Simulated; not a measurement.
# Spin-resolved density of states of Ba₃MnNb₂O₉

Ba₃MnNb₂O₉ (space group P3̄m1, No. 164), a = 5.812 Å and c = 7.144 Å. An LDA+U calculation by the program (a plane-wave cutoff of 420 eV and 6 × 6 × 4 k-points); the density of states was taken on 6 × 6 × 6 k-points. An effective U acts on Mn d (3.9 eV). Moments: Mn 4.2 μB, on a single atom of the cell. Other orders can lie lower. The curves are smoothed (Gaussian, σ = 0.1 eV).

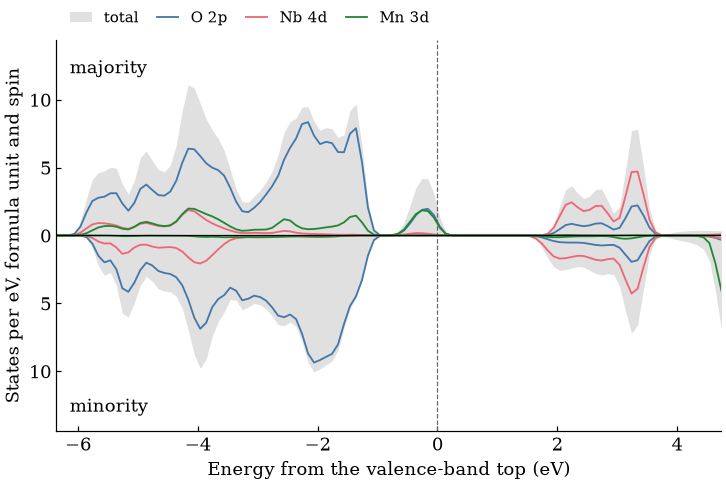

Filled majority states outnumber filled minority ones by 5.00 per formula unit: that is the net spin moment in μB. The gap is 1.6 eV wide, both spins counted.

Measured cost: 57 s on 4 threads of Intel Xeon Platinum 8488C (Sapphire Rapids), shared host (SCF, states at listed k-points, bands and DOS, LDA+U, spin-polarised, Ba3MnNb2O9, 15 atoms, k-mesh 6×6×4, cutoff 420 eV, dense mesh 6×6×6).
